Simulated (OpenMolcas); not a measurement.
# Cr³⁺: multiconfigurational calculation

- system: Cr³⁺, among 6 point charges of −1 e at 2.13 Å, trigonal antiprism (D3d), axial distortion 1.12, whose field is part of the energies.
- method: state-averaged CASSCF, active space 3 electrons in the shell 3d, basis ANO-RCC-VTZP, DKH2 scalar Hamiltonian, spin-orbit coupling by RASSI with atomic mean-field integrals (OpenMolcas)

## Input file
```
&GATEWAY
Coord
1

Cr 0.0 0.0 0.0
Basis=ANO-RCC-VTZP
Group=XYZ
NoMove
AngMom=0.0 0.0 0.0
AMFI
XField
3 Angstrom 0
0.000000 1.868391 1.022749 -1.000000
1.618074 -0.934195 1.022749 -1.000000
1.618074 0.934195 -1.022749 -1.000000
&SEWARD
&RASSCF
FileOrb=start.orb
Symmetry=1
Spin=4
nActEl=3 0 0
Inactive=3 6
Ras2=5 0
CIRoot=10 10 1
SDav=10
CIMx=300
Iter=120 100
PrWF=0.3
OrbListing=Nothing
MaxOrb=0
>>> COPY $Project.JobIph JOB001
&RASSCF
FileOrb=start.orb
Symmetry=1
Spin=2
nActEl=3 0 0
Inactive=3 6
Ras2=5 0
CIRoot=40 40 1
SDav=40
CIMx=300
Iter=120 100
PrWF=0.3
OrbListing=Nothing
MaxOrb=0
>>> COPY $Project.JobIph JOB002
&RASSI
NrOfJobIphs=2 10 40
1 2 3 4 5 6 7 8 9 10
1 2 3 4 5 6 7 8 9 10 11 12 13 14 15 16 17 18 19 20 21 22 23 24 25 26 27
28 29 30 31 32 33 34 35 36 37 38 39 40
IphNames
JOB001
JOB002
EJob
SpinOrbit
DIPRint=1.0
SOCoupling=1000.0
Subsets=2
Property=9
'ANGMOM' 1 'ANGMOM' 2 'ANGMOM' 3 'MLTPL  1' 1 'MLTPL  1' 2 'MLTPL  1' 3
'AMFI' 1 'AMFI' 2 'AMFI' 3
SOProperty=3
'ANGMOM' 1 'ANGMOM' 2 'ANGMOM' 3
```

The file start.orb holds starting orbitals from an earlier step. A driver script formed the levels outside the program, from RASSI's spin-orbit matrix and the active-space energies, averaged over the components of each term or state.

## Output (extracts)
```
--- SEWARD ---
Basis set label: CR.ANO-RCC...6S5P3D2F1G.

      Electronic valence basis set:
      ------------------
      Associated Effective Charge  24.000000 au
      Associated Actual Charge     24.000000 au
      Nuclear Model: Point charge

      Shell  nPrim  nBasis  Cartesian Spherical Contaminant
         s      21       6        X
         p      15       5        X
         d      10       3                 X
         f       6       2                 X
         g       4       1                 X
                  Relativistic Douglas-Kroll-Hess integrals:
                    - DKH order of Hamiltonian: 2
                    - DKH order of Properties : 0
                  Atomic mean-field integrals
--- RASSCF ---
Wave function specifications:
      -----------------------------

      Number of closed shell electrons          18
      Number of electrons in active shells       3
      Max number of holes in RAS1 space          0
      Max nr of electrons in RAS3 space          0
      Number of inactive orbitals                9
      Number of active orbitals                  5
      Number of secondary orbitals              45
      Spin quantum number                      1.5
      State symmetry                             1
Orbital specifications:
      -----------------------

      Symmetry species                           1   2
                                                ag  au
      Frozen orbitals                            0   0
      Inactive orbitals                          3   6
      Active orbitals                            5   0
      RAS1 orbitals                              0   0
      RAS2 orbitals                              5   0
      RAS3 orbitals                              0   0
      Secondary orbitals                        22  23
      Deleted orbitals                           0   0
      Number of basis functions                 30  29
      Number of CSFs                            10
      Number of root(s) required                10
      Iter CI   SX   CI       RASSCF       Energy    max ROT     max BLB   max BLB  Level Ln srch  Step   QN
          iter iter root      energy       change     param      element    value   shift minimum  type update
 Nr of preliminary CI iterations:   1
      Total energies have been shifted. Add                -1000.00 au
        1   1   11    0   -51.95829989    0.00E+00   2.37E-01*   4  10 2 -3.83E-01*  0.00   0.00    SX    NO
        2   1   12    0   -52.19823370   -2.40E-01* -4.64E-02    6  12 2  2.12E-01*  0.28   0.00    SX    NO
        3   1   12    0   -52.22069399   -2.25E-02* -2.42E-02    4  10 2 -5.69E-02*  0.17   0.00    SX    NO
        4   1   11    0   -52.22324557   -2.55E-03* -1.02E-02    6  12 2  2.66E-02*  0.21   0.00    SX    NO
        5   1   10    0   -52.22368828   -4.43E-04*  3.02E-03    4  10 2 -1.00E-02*  0.19   0.71    QN   YES
        6   1    7    0   -52.22377344   -8.52E-05* -9.04E-05    1  10 2  8.10E-05   0.20   1.01    QN   YES
        7   1    7    0   -52.22377346   -1.98E-08*  3.23E-05    6  12 2  2.65E-05   0.20   0.98    QN   YES
        8   1    5    0   -52.22377346   -1.21E-09  -5.20E-06    6  12 2  5.93E-06   0.20   0.88    QN   YES
      Convergence after  8 iterations
        9   1    5    0   -52.22377346   -6.05E-11  -5.20E-06    6   9 2 -3.50E-07   0.20   0.88    QN   YES
      Natural orbitals and occupation numbers for root  1
      sym 1:   0.975506   0.024494   1.000000   0.024494   0.975506
      Natural orbitals and occupation numbers for root  2
      sym 1:   0.499999   0.500001   1.000000   0.499999   0.500001
      Natural orbitals and occupation numbers for root  3
      sym 1:   1.000000   0.217185   0.217185   0.782815   0.782815
::    RASSCF root number  1 Total energy:  -1052.25678537
::    RASSCF root number  2 Total energy:  -1052.25169646
::    RASSCF root number  3 Total energy:  -1052.24821095
::    RASSCF root number  4 Total energy:  -1052.24821095
::    RASSCF root number  5 Total energy:  -1052.24397503
::    RASSCF root number  6 Total energy:  -1052.24397502
::    RASSCF root number  7 Total energy:  -1052.24275500
::    RASSCF root number  8 Total energy:  -1052.17522411
::    RASSCF root number  9 Total energy:  -1052.16345086
::    RASSCF root number 10 Total energy:  -1052.16345084
--- RASSCF ---
Wave function specifications:
      -----------------------------

      Number of closed shell electrons          18
      Number of electrons in active shells       3
      Max number of holes in RAS1 space          0
      Max nr of electrons in RAS3 space          0
      Number of inactive orbitals                9
      Number of active orbitals                  5
      Number of secondary orbitals              45
      Spin quantum number                      0.5
      State symmetry                             1
Orbital specifications:
      -----------------------

      Symmetry species                           1   2
                                                ag  au
      Frozen orbitals                            0   0
      Inactive orbitals                          3   6
      Active orbitals                            5   0
      RAS1 orbitals                              0   0
      RAS2 orbitals                              5   0
      RAS3 orbitals                              0   0
      Secondary orbitals                        22  23
      Deleted orbitals                           0   0
      Number of basis functions                 30  29
      Number of CSFs                            40
      Number of root(s) required                40
      Iter CI   SX   CI       RASSCF       Energy    max ROT     max BLB   max BLB  Level Ln srch  Step   QN
          iter iter root      energy       change     param      element    value   shift minimum  type update
 Nr of preliminary CI iterations:   1
      Total energies have been shifted. Add                -1000.00 au
        1   1   10    0   -52.10742143    0.00E+00   1.55E-02    7  15 1 -1.18E-02*  0.20   0.00    SX    NO
        2   1   11    0   -52.10823485   -8.13E-04*  2.66E-03    4  12 2 -1.18E-02*  0.18   0.00    SX    NO
        3   1   10    0   -52.10830017   -6.53E-05* -1.49E-03    4  12 2  2.88E-03*  0.19   0.00    SX    NO
        4   1    9    0   -52.10830965   -9.48E-06* -5.17E-04    5  11 2 -1.66E-03*  0.18   0.00    SX    NO
        5   1    9    0   -52.10831123   -1.58E-06* -1.68E-04    4  12 2  6.09E-04*  0.18   0.71    QN   YES
        6   1    5    0   -52.10831157   -3.37E-07*  4.18E-06    3  10 1 -1.51E-05   0.18   1.00    QN   YES
        7   1    4    0   -52.10831157   -3.24E-10   8.67E-07    3  10 1 -3.70E-06   0.18   1.26    QN   YES
      Convergence after  7 iterations
        8   1    4    0   -52.10831157   -1.55E-11   8.67E-07    6  11 1  4.63E-08   0.18   1.26    QN   YES
      Natural orbitals and occupation numbers for root  1
      sym 1:   0.703041   0.253101   0.285529   0.734912   1.023417
      Natural orbitals and occupation numbers for root  2
      sym 1:   0.732888   0.253509   0.284753   0.705689   1.023162
      Natural orbitals and occupation numbers for root  3
      sym 1:   0.859991   0.409211   0.382066   0.699281   0.649451
::    RASSCF root number  1 Total energy:  -1052.17063871
::    RASSCF root number  2 Total energy:  -1052.17063871
::    RASSCF root number  3 Total energy:  -1052.16968193
::    RASSCF root number  4 Total energy:  -1052.16968192
::    RASSCF root number  5 Total energy:  -1052.16927763
::    RASSCF root number  6 Total energy:  -1052.16915190
::    RASSCF root number  7 Total energy:  -1052.16632486
::    RASSCF root number  8 Total energy:  -1052.16437677
::    RASSCF root number  9 Total energy:  -1052.16437677
::    RASSCF root number 10 Total energy:  -1052.14768874
::    RASSCF root number 11 Total energy:  -1052.14768874
::    RASSCF root number 12 Total energy:  -1052.14527023
::    RASSCF root number 13 Total energy:  -1052.14481046
::    RASSCF root number 14 Total energy:  -1052.14481046
::    RASSCF root number 15 Total energy:  -1052.14277171
::    RASSCF root number 16 Total energy:  -1052.14228591
::    RASSCF root number 17 Total energy:  -1052.14169771
::    RASSCF root number 18 Total energy:  -1052.14169771
::    RASSCF root number 19 Total energy:  -1052.13656628
::    RASSCF root number 20 Total energy:  -1052.13656627
::    RASSCF root number 21 Total energy:  -1052.13624880
::    RASSCF root number 22 Total energy:  -1052.13518389
::    RASSCF root number 23 Total energy:  -1052.13518389
::    RASSCF root number 24 Total energy:  -1052.12892812
::    RASSCF root number 25 Total energy:  -1052.12892812
::    RASSCF root number 26 Total energy:  -1052.12673634
::    RASSCF root number 27 Total energy:  -1052.12588025
::    RASSCF root number 28 Total energy:  -1052.12588025
::    RASSCF root number 29 Total energy:  -1052.06434613
::    RASSCF root number 30 Total energy:  -1052.06329849
--- RASSI ---
SPIN-FREE ENERGIES:
  (Shifted by EMIN (a.u.) =      -1052.2567853708)

 SF State       Relative EMIN(au)   Rel lowest level(eV)    D:o, cm**(-1)      L_eff

     1             0.0000000000        0.0000000000              0.0000         3.0
     2             0.0050889134        0.1384763891           1116.8874         3.0
     3             0.0085744207        0.2333218734           1881.8678         3.0
     4             0.0085744239        0.2333219598           1881.8685         3.0
     5             0.0128103427        0.3485871826           2811.5452         3.0
     6             0.0128103459        0.3485872697           2811.5459         3.0
     7             0.0140303696        0.3817858064           3079.3102         3.0
     8             0.0815612655        2.2193950973          17900.6287         1.0
    11             0.0861466636        2.3441701373          18907.0072         4.0
    12             0.0861466645        2.3441701628          18907.0074         4.0
    13             0.0871034444        2.3702054696          19116.9964         4.0
    14             0.0871034483        2.3702055764          19116.9972         4.0
    15             0.0875077424        2.3812069773          19205.7295         4.1
    16             0.0876334746        2.3846283250          19233.3245         4.0
    17             0.0904605106        2.4615558941          19853.7872         4.0
    18             0.0924086028        2.5145661820          20281.3440         4.0
    19             0.0924086033        2.5145661959          20281.3441         4.0
     9             0.0933345119        2.5397614521          20484.5576         1.0
    10             0.0933345319        2.5397619981          20484.5620         1.0
    20             0.1090966298        2.9686705315          23943.9426         3.8
    21             0.1090966352        2.9686706785          23943.9438         3.8
    22             0.1115151367        3.0344814582          24474.7435         4.7
    23             0.1119749070        3.0469924454          24575.6514         4.8
    24             0.1119749084        3.0469924823          24575.6517         4.8
    25             0.1140136604        3.1024697515          25023.1061         4.8
    26             0.1144994583        3.1156889843          25129.7264         4.6
    27             0.1150876598        3.1316947640          25258.8217         3.7
    28             0.1150876607        3.1316947861          25258.8219         3.7
    29             0.1202190957        3.2713282463          26385.0417         4.2
    30             0.1202190976        3.2713283003          26385.0421         4.2
    31             0.1205365676        3.2799670976          26454.7187         2.4
    32             0.1216014790        3.3089448135          26688.4398         3.6
    33             0.1216014814        3.3089448795          26688.4403         3.6
    34             0.1278572493        3.4791729964          28061.4227         4.2
    35             0.1278572493        3.4791729964          28061.4227         4.2
    36             0.1300490351        3.5388145239          28542.4640         2.3
    37             0.1309051247        3.5621099090          28730.3540         2.7
    38             0.1309051255        3.5621099305          28730.3542         2.7
    39             0.1924392425        5.2365385558          42235.5318         3.0
    40             0.1934868842        5.2650463399          42465.4626         3.0
Eigenvalues of complex Hamiltonian:
   -----------------------------------
  (Shifted by EMIN (a.u.) =      -1052.2567853708)

 SO State       Relative EMIN(au)   Rel lowest level(eV)    D:o, cm**(-1)     J-value

     1            -0.0006016061        0.0000000000              0.0000         2.1
     2            -0.0006016061        0.0000000000              0.0000         2.1
     3            -0.0003199454        0.0076643790             61.8174         2.3
     4            -0.0003199454        0.0076643790             61.8174         2.3
     5             0.0049424174        0.1508605671           1216.7725         1.8
     6             0.0049424174        0.1508605671           1216.7725         1.8
     7             0.0052745274        0.1598977394           1289.6622         1.7
     8             0.0052745274        0.1598977394           1289.6622         1.7
     9             0.0077773945        0.2280042232           1838.9781         2.4
    10             0.0077773945        0.2280042232           1838.9781         2.4
    11             0.0081520098        0.2381980255           1921.1966         2.7
    12             0.0081520098        0.2381980255           1921.1966         2.7
    13             0.0084022091        0.2450062952           1976.1090         3.0
    14             0.0084022091        0.2450062952           1976.1090         3.0
    15             0.0085345685        0.2486079781           2005.1586         3.0
    16             0.0085345685        0.2486079781           2005.1586         3.0
    17             0.0122348422        0.3492975529           2817.2748         2.5
    18             0.0122348422        0.3492975529           2817.2748         2.5
    19             0.0125979256        0.3591775562           2896.9624         3.0
    20             0.0125979256        0.3591775562           2896.9624         3.0
    21             0.0129000962        0.3674000364           2963.2811         3.1
    22             0.0129000962        0.3674000364           2963.2811         3.1
    23             0.0135820869        0.3859579489           3112.9608         3.1
    24             0.0135820869        0.3859579489           3112.9608         3.1
    25             0.0146537017        0.4151180749           3348.1531         3.4
    26             0.0146537017        0.4151180749           3348.1531         3.4
    27             0.0151067439        0.4274459800           3447.5843         3.9
    28             0.0151067439        0.4274459800           3447.5843         3.9
    29             0.0813820262        2.2308882844          17993.3275         1.4
    30             0.0813820262        2.2308882844          17993.3275         1.4
    31             0.0814318575        2.2322442647          18004.2642         1.8
    32             0.0814318575        2.2322442647          18004.2642         1.8
    33             0.0852652793        2.3365569850          18845.6030         3.4
    34             0.0852652793        2.3365569850          18845.6030         3.4
    35             0.0861127097        2.3596167415          19031.5925         3.3
    36             0.0861127097        2.3596167415          19031.5925         3.3
    37             0.0863331462        2.3656151232          19079.9727         3.2
    38             0.0863331462        2.3656151232          19079.9727         3.2
    39             0.0873627179        2.3936311971          19305.9376         3.8
    40             0.0873627179        2.3936311971          19305.9376         3.8
    41             0.0876349631        2.4010393681          19365.6885         4.0
Weights of the five most important spin-orbit-free states for each spin-orbit state.

 SO State  Total energy (au)           Spin-free states, spin, and weights
 -------------------------------------------------------------------------------------------------------
    1        -0.000602       1 1.5  0.9102    2 1.5  0.0766    3 1.5  0.0061    4 1.5  0.0061    7 1.5  0.0004
    2        -0.000602       1 1.5  0.9102    2 1.5  0.0766    3 1.5  0.0061    4 1.5  0.0061    7 1.5  0.0004
    3        -0.000320       1 1.5  0.9632    3 1.5  0.0132    4 1.5  0.0132    2 1.5  0.0097    6 1.5  0.0002
    4        -0.000320       1 1.5  0.9632    3 1.5  0.0132    4 1.5  0.0132    2 1.5  0.0097    6 1.5  0.0002
    5         0.004942       2 1.5  0.9587    4 1.5  0.0105    3 1.5  0.0105    1 1.5  0.0091    6 1.5  0.0042
    6         0.004942       2 1.5  0.9587    4 1.5  0.0105    3 1.5  0.0105    1 1.5  0.0091    6 1.5  0.0042
    7         0.005275       2 1.5  0.8919    1 1.5  0.0782    7 1.5  0.0186    5 1.5  0.0046    6 1.5  0.0046
    8         0.005275       2 1.5  0.8919    1 1.5  0.0782    7 1.5  0.0186    5 1.5  0.0046    6 1.5  0.0046
    9         0.007777       3 1.5  0.4191    4 1.5  0.4191    5 1.5  0.0712    6 1.5  0.0712    7 1.5  0.0121
   10         0.007777       3 1.5  0.4191    4 1.5  0.4191    5 1.5  0.0712    6 1.5  0.0712    7 1.5  0.0121
   11         0.008152       4 1.5  0.4436    3 1.5  0.4436    6 1.5  0.0424    5 1.5  0.0424    7 1.5  0.0109
   12         0.008152       4 1.5  0.4436    3 1.5  0.4436    6 1.5  0.0424    5 1.5  0.0424    7 1.5  0.0109
```

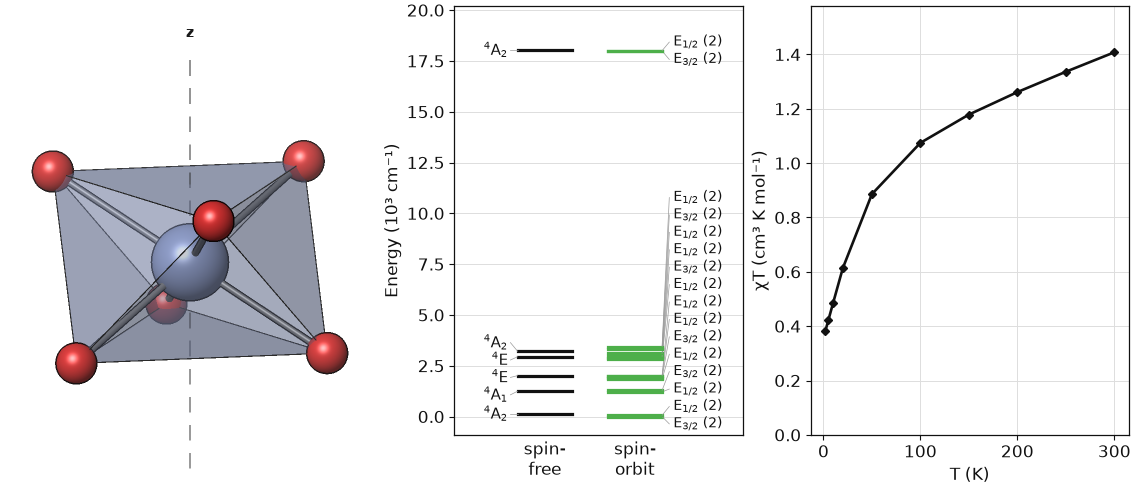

**Figure 1.** Cr³⁺ (3d³) among 6 point charges of −1 e at 2.13 Å, arranged as: trigonal antiprism (D3d), axial distortion 1.12, with its levels and susceptibility. Labels give the representation in O, Td, D4 or D3 as the site allows (double group for half-integer spin) where it could be assigned and, in brackets, the degeneracy; spin-free states, where drawn, share the zero of the spin-orbit levels. Powder susceptibility by Van Vleck's formula. The ground level is E₃/₂, a Kramers doublet, 100 % from states of spin multiplicity 4. Its principal g values are 0.00, 0.00 and 3.38, easy-axis. The next level lies at 62 cm⁻¹ (E₁/₂). The lowest spin-free state is ⁴A₂, from the free-ion F term; of the same spin there follow at 1,120 cm⁻¹ (⁴A₁), 1,880 cm⁻¹ (⁴E) and 2,810 cm⁻¹ (⁴E) above it. χT is 0.383 cm³ K mol⁻¹ at 2 K and 1.41 at 300 K, an effective moment of 3.36 μB.

## Summary

- outcome: converged
- energy of the lowest spin-free term: −1052.25679 hartree
- energy of the lowest spin-orbit level: −1052.25739 hartree
- largest spread among components of a term: 0.0 cm⁻¹
- hardware: 1 CPU thread, shared host
- wall time: 14 s

## Remarks

Without dynamic correlation the splittings between terms come out too large, often by 20 to 50 %. To bear in mind: point charges lack covalency, field too small at true ligand charges.
